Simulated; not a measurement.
# Infrared spectrum of KI from first principles

KI, cubic, space group Pm3̄m (No. 221); a = 4.121 Å. The modes were computed with LDA from force constants that density-functional perturbation theory gave on 2 × 2 × 2 wavevectors (a plane-wave cutoff of 420 eV and 8 × 8 × 8 k-points), at the computed lattice constants. Each line is drawn with a width of 4 cm⁻¹, chosen for the plot; the lines are those of transverse modes, and the longitudinal ones of polar modes lie higher.

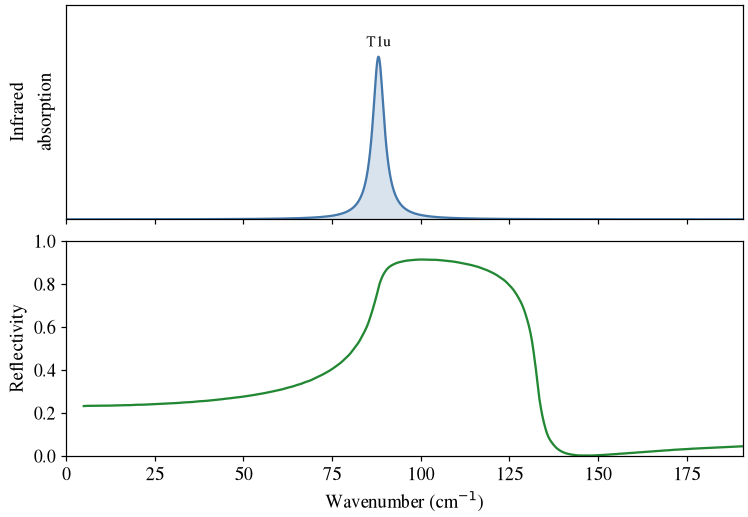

With two atoms in the primitive cell there are 3 optical modes. The two transverse ones lie at 88.1 cm⁻¹; the longitudinal one is lifted by its electric field. More than 80 % of the light is reflected from about 90 to 125 cm⁻¹: the reststrahlen band. The reflectivity treats each mode as an oscillator whose damping is assumed to be 2 % of its frequency.

This is not the usual form of KI, which has the space group Fm3̄m.

The run (DFPT phonons, LDA, KI, 2 atoms, k-mesh 8×8×8, cutoff 420 eV, q-mesh 2×2×2) took 43 s on 4 threads of Arm Neoverse V1, shared host.
